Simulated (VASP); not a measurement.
# Al₂Au: density of states

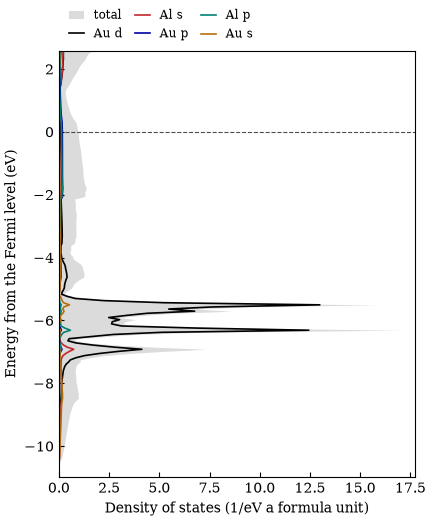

Al₂Au in the cubic space group Fm3̄m; a = 6.003 Å. Computed with PBEsol in VASP (a plane-wave cutoff of 450 eV and 13 × 13 × 13 k-points). The cell was relaxed with PBEsol. Zero is the Fermi level.

The density of states at the Fermi level is 0.95 per eV and formula unit. By $\gamma = \pi^2 k_B^2 N(E_F)/3$ this means an electronic heat capacity of 2.3 mJ/(mol K²) times the temperature, before electron–phonon coupling raises it. The filled states reach without a break from zero down to about −10.5 eV and hold 17 electrons a formula unit; taken together they are mainly Au d (about 50 %). The curves by orbital and the shares of the total count only what lies inside spheres round the atoms; the rest lies between them. No spin–orbit coupling is included, which for Au changes the states noticeably.

Run time: 29 s on 2 MPI ranks of Intel Xeon 6975P-C (Granite Rapids), shared host (VASP, SCF and DOS, PBEsol, Al2Au, 3 atoms, k-mesh 13×13×13, cutoff 450 eV).
